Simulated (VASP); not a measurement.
# Adsorption of I2 on the (1 1 0) face of CaF2, part 4 of 11

Wanted: the adsorption energy and geometry of I2 on the (1 1 0) face of CaF2. The molecule starts over a bridge site, tilted. The start is a cell from a database of measured crystal structures.

VASP 6.6.1, plane waves and PAW; the level of theory is named at each step.

So far. Step 4 (The free molecule): The run ended after 3 ionic steps, 0.047 eV below its first step, once the forces on the free atoms met EDIFFG = -0.03. Step 4 (The free molecule): Energy at zero smearing: -48.64423 eV.

## Step 5: The molecule on the surface

This step: r2SCAN; plane waves and PAW (Ca_pv, F, I) (VASP 6.6.1).

System of this step: Ca4IF8. The cell holds 26 atoms: 8 Ca, 16 F and 2 I. Cell: a = 7.725 Å, b = 5.463 Å, c = 25.665 Å, α = 90.0°, β = 90.0°, γ = 90.0°. It derives from CaF2. I2 (tilted) over a bridge site of the (1 1 0) slab of CaF2, cut from the database cell. Vacuum lies along c.

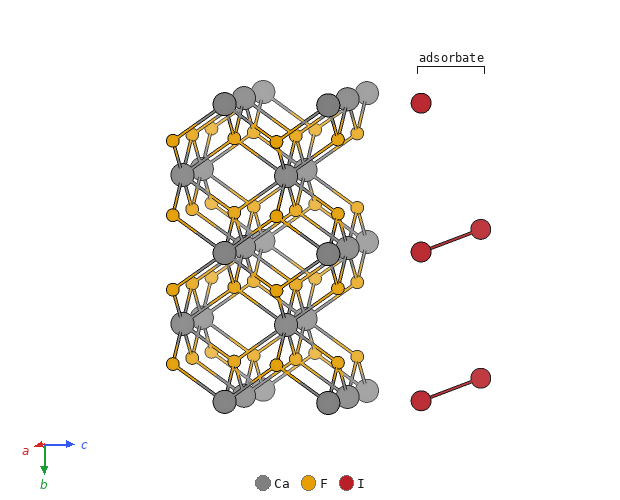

The cell of this step (calcium grey, fluorine orange, iodine red). Bonds to atoms that aren't drawn are left out. 1×2×1 cells are drawn. Some periodic images of atoms are drawn too.

The molecule is set on the slab as cut, not on the relaxed one, and relaxes with the free layers. ISYM = 0 lifts the symmetry, but a start on a mirror plane can still stay on it.

File INCAR:

```
SYSTEM = Ca4IF8
PREC = Normal
ENCUT = 400
EDIFF = 1E-05
NELM = 120
ISMEAR = 0
SIGMA = 0.05
LREAL = Auto
ALGO = Normal
METAGGA = R2SCAN
LASPH = .TRUE.
LORBIT = 11
LWAVE = .FALSE.
LCHARG = .FALSE.
NCORE = 4
IBRION = 2
NSW = 70
ISIF = 2
EDIFFG = -0.05
POTIM = 0.4
MAXMIX = 40
IDIPOL = 3
LDIPOL = .TRUE.
DIPOL = 0.5 0.5 0.424
ISYM = 0
```

File POSCAR:

```
Ca4IF8
1.0
    7.7251415845      0.0000000000      0.0000000000
    0.0000000000      5.4625000000      0.0000000000
    0.0000000000      0.0000000000     25.6649561883
Ca F I
8 16 2
Selective dynamics
Direct
    0.2500000000      0.5000000000      0.2902790900  F F F
    0.7500000000      0.5000000000      0.2902790900  F F F
    0.5000000000      0.0000000000      0.3655289900  F F F
    0.0000000000      0.0000000000      0.3655289900  F F F
    0.7500000000      0.5000000000      0.4407788900  T T T
    0.2500000000      0.5000000000      0.4407788900  T T T
    0.0000000000      0.0000000000      0.5160287900  T T T
    0.5000000000      0.0000000000      0.5160287900  T T T
    0.5000000000      0.7500000000      0.2902790900  F F F
    0.0000000000      0.7500000000      0.2902790900  F F F
    0.5000000000      0.2500000000      0.2902790900  F F F
    0.0000000000      0.2500000000      0.2902790900  F F F
    0.7500000000      0.2500000000      0.3655289900  F F F
    0.2500000000      0.2500000000      0.3655289900  F F F
    0.7500000000      0.7500000000      0.3655289900  F F F
    0.2500000000      0.7500000000      0.3655289900  F F F
    0.0000000000      0.7500000000      0.4407788900  T T T
    0.5000000000      0.7500000000      0.4407788900  T T T
    0.0000000000      0.2500000000      0.4407788900  T T T
    0.5000000000      0.2500000000      0.4407788900  T T T
    0.2500000000      0.2500000000      0.5160287900  T T T
    0.7500000000      0.2500000000      0.5160287900  T T T
    0.2500000000      0.7500000000      0.5160287900  T T T
    0.7500000000      0.7500000000      0.5160287900  T T T
    0.5047531800     -0.1357069400      0.7097209100  T T T
    0.7500000000      0.0000000000      0.6368160600  T T T
```

File KPOINTS:

```
Automatic mesh
0
Gamma
2 3 1
0 0 0
```

Potentials, in the order of the species: Ca_pv, F and I (PBE family, release 64).

Command:

```console
> mpirun -np 4 vasp_std
```

The log of the run:

```text
[banner, memory and clock lines left out]
running    4 mpi-ranks, on    1 nodes
[...]
[... a notice as in an earlier step ...]

 LDA part: xc-table for (None), standard interpolation
 POSCAR, INCAR and KPOINTS ok, starting setup
[...]
entering main loop
       N       E                     dE             d eps       ncg     rms          rms(c)
DAV:   1     0.352055655139E+04    0.35206E+04   -0.58863E+04  1156   0.162E+03
DAV:   2     0.121201072432E+04   -0.23085E+04   -0.22263E+04   952   0.546E+02
DAV:   3    -0.647409797704E+02   -0.12768E+04   -0.12415E+04  1424   0.306E+02
DAV:   4    -0.303792077932E+03   -0.23905E+03   -0.23783E+03  1376   0.165E+02
[...]
DAV:  24    -0.252022909591E+03   -0.71192E-04   -0.27065E-05   776   0.325E-02    0.976E-03
DAV:  25    -0.252022975262E+03   -0.65670E-04   -0.22224E-05   728   0.268E-02    0.855E-03
DAV:  26    -0.252022983816E+03   -0.85545E-05   -0.71696E-06   632   0.208E-02
   1 F= -.25202298E+03 E0= -.25202298E+03  d E =-.252023E+03
[... from here on, the cycles between the ionic steps are left out ...]
   2 F= -.25225933E+03 E0= -.25225933E+03  d E =-.236343E+00
   6 F= -.25241301E+03 E0= -.25241301E+03  d E =-.689965E-01
  11 F= -.25243182E+03 E0= -.25243182E+03  d E =-.184579E-01
  16 F= -.25248701E+03 E0= -.25248701E+03  d E =-.104482E-01
  21 F= -.25258729E+03 E0= -.25258729E+03  d E =-.155929E-01
  26 F= -.25263098E+03 E0= -.25263098E+03  d E =-.118332E-01
  31 F= -.25265716E+03 E0= -.25265716E+03  d E =-.147841E-01
  36 F= -.25267270E+03 E0= -.25267270E+03  d E =-.388871E-02
  41 F= -.25269359E+03 E0= -.25269359E+03  d E =-.697393E-02
  46 F= -.25270412E+03 E0= -.25270412E+03  d E =-.459153E-02
  51 F= -.25271924E+03 E0= -.25271924E+03  d E =-.808212E-02
  56 F= -.25273050E+03 E0= -.25273050E+03  d E =-.110870E-01
  61 F= -.25274832E+03 E0= -.25274832E+03  d E =-.628494E-02
  66 F= -.25275729E+03 E0= -.25275729E+03  d E =-.751342E-02
  69 F= -.25276456E+03 E0= -.25276456E+03  d E =-.647462E-02
  70 F= -.25276543E+03 E0= -.25276543E+03  d E =-.734392E-02
[...]
```

It took 1.7 h on 4 MPI ranks of Intel Xeon Platinum 8488C (Sapphire Rapids), shared host; peak memory 0.98 GiB.

OUTCAR, selected parts (step 5):

```text
 dipolmoment           0.000000      0.000000      0.373256 electrons x Angstroem

 k-point     1 :       0.0000    0.0000    0.0000
  band No.  band energies     occupation
    ...
     91      -4.6824      2.00000
     92      -4.6573      2.00000
     93      -4.5935      2.00000
     94      -3.2994      2.00000
     95      -3.1594      2.00000
     96      -0.6664      0.00000
     97       1.2210      0.00000
     98       2.1098      0.00000
     99       2.2291      0.00000
    100       3.0017      0.00000
    ...

  Total      -28.9185946    -19.1778358    -19.9513120      0.0737999      0.4150004     -0.2337233
  in kB      -42.7808433    -28.3708112    -29.5150564      0.1091763      0.6139326     -0.3457595
  external PRESSURE =     -33.5555703 kB  Pullay stress =       0.0000000 kB

 POSITION                                       TOTAL-FORCE (eV/Angst)
 -----------------------------------------------------------------------------------
      1.93129      2.73125      7.45000         0.002799      0.027760      1.404303
      5.79386      2.73125      7.45000        -0.003263      0.003211      1.367464
      3.86257      0.00000      9.38129        -0.023551     -0.076332     -0.626867
      0.00000      0.00000      9.38129         0.033596     -0.075666     -0.655067
      5.80177      2.73705     11.35695        -0.014401     -0.031670      0.039613
      1.93530      2.68669     11.38798         0.021910      0.029938     -0.013313
      0.03599      5.40846     13.10858        -0.041280      0.042301      0.043397
      3.82982      5.40459     13.12882         0.056941     -0.016692     -0.083617
      3.86257      4.09688      7.45000         0.007317     -0.592984     -0.379874
      0.00000      4.09688      7.45000        -0.016489     -0.593693     -0.373349
      3.86257      1.36563      7.45000        -0.001189      0.592868     -0.374418
      0.00000      1.36563      7.45000        -0.006529      0.590749     -0.364197
      5.79386      1.36563      9.38129         0.012781      0.160902     -0.039931
      1.93129      1.36563      9.38129         0.023669      0.132914      0.020062
[...]
-----------------------------------------------------------------------------------
    total drift:                                0.004708      0.010484     -0.049878

  FREE ENERGIE OF THE ION-ELECTRON SYSTEM (eV)
  ---------------------------------------------------
  free  energy   TOTEN  =      -252.7654331538 eV

  energy  without entropy=     -252.7654331538  energy(sigma->0) =     -252.76543315

 vacuum level on the upper side and lower side of the slab         3.277         1.675

[... 4 parts as in an earlier step ...]

[... 10 further parts left out ...]
[key lines of the parts left out:]
E-fermi :  -2.9063
```

The steps of the relaxation (22 of 70):

```tsv
step	energy less that of the first step (eV)
1	0.0000
4	-0.3210
8	-0.4032
11	-0.4088
14	-0.4452
17	-0.4899
21	-0.5643
24	-0.5962
27	-0.6160
31	-0.6342
34	-0.6451
37	-0.6553
40	-0.6669
44	-0.6765
47	-0.6857
50	-0.6910
54	-0.7066
57	-0.7127
60	-0.7191
63	-0.7268
67	-0.7351
70	-0.7424
```

The atoms that moved most (Å):

```tsv
atom	dx	dy	dz	length
I26	-0.479	1.153	-0.512	1.349
I25	0.653	1.010	0.049	1.204
Ca7	0.036	-0.054	-0.135	0.150
Ca8	-0.033	-0.058	-0.115	0.133
F21	0.002	-0.122	-0.020	0.124
F24	0.005	0.095	-0.033	0.100
Ca6	0.004	-0.045	0.075	0.088
F22	0.069	0.010	0.042	0.082
```

Final coordinates:

```xyz
26
Lattice="7.7251 0.0000 0.0000 0.0000 5.4625 0.0000 0.0000 0.0000 25.6650" Properties=species:S:1:pos:R:3
Ca    1.9313    2.7313    7.4500
Ca    5.7939    2.7313    7.4500
Ca    3.8626    0.0000    9.3813
Ca    0.0000    0.0000    9.3813
Ca    5.8018    2.7371   11.3569
Ca    1.9353    2.6867   11.3880
Ca    0.0360   -0.0540   13.1086
Ca    3.8298   -0.0579   13.1288
F     3.8626    4.0969    7.4500
F     0.0000    4.0969    7.4500
F     3.8626    1.3656    7.4500
F     0.0000    1.3656    7.4500
F     5.7939    1.3656    9.3813
F     1.9313    1.3656    9.3813
F     5.7939    4.0969    9.3813
F     1.9313    4.0969    9.3813
F     0.0089    4.0580   11.3037
F     3.8551    4.0486   11.2823
F    -0.0013    1.3284   11.3053
F     3.8875    1.3239   11.3181
F     1.9337    1.2434   13.2234
F     5.8633    1.3753   13.2860
F     1.9402    4.0951   13.2575
F     5.7992    4.1916   13.2113
I     4.5522    0.2687   18.2644
I     5.3146    1.1527   15.8319
```

The run used up its steps with a largest force of 0.12 eV/Å at its last finished step, so it is continued.

(Continued in part 5 of 11.)

[Lines on the potential files, build, host, timing and source positions are cut from VASP's logs without a mark.]

[Logs are printed without paths, hosts, clocks, repeated set-up lines and the standing remarks that a program may print on its own settings, such as how far it seeks lower states.]

[Hosts, paths, dates, database ids (printed as entryN), source tags and the programs' standing remarks are cut or masked in the printed files.]

[Runs that stopped without an error message from VASP are left out.]

[In band tables of VASP the shares of atoms and orbitals are scaled to a sum of 1 inside the atoms' spheres.]
